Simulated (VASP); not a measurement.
# Bands of PbS along high-symmetry lines, by element

Galena (PbS), cubic, space group Fm3̄m (No. 225), with a = 5.931 Å. An r²SCAN calculation with spin–orbit coupling by VASP (a plane-wave cutoff of 350 eV and 6 × 6 × 6 k-points). The size of the dots shows how much of each state lies on each element, as shares of the weight projected on atoms.

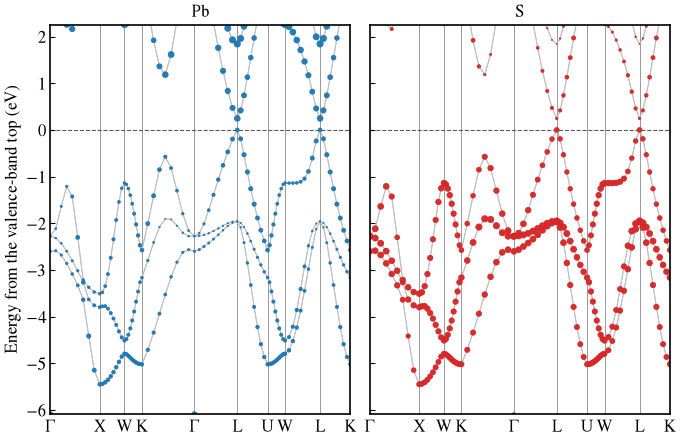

At the valence-band top, at L, 60 % of the weight lies on S and 40 % on Pb. At the conduction-band bottom, at L, 80 % of the weight lies on Pb and 20 % on S. Both band edges lie at L on this path. The gap is 0.25 eV and direct on this path, to within 0.01 eV.

Measured cost: 3.6 min on 4 MPI ranks of Intel Xeon Platinum 8488C (Sapphire Rapids), shared host (VASP, SCF and bands, r2SCAN, spin-orbit, PbS, 2 atoms, k-mesh 6×6×6, cutoff 350 eV).
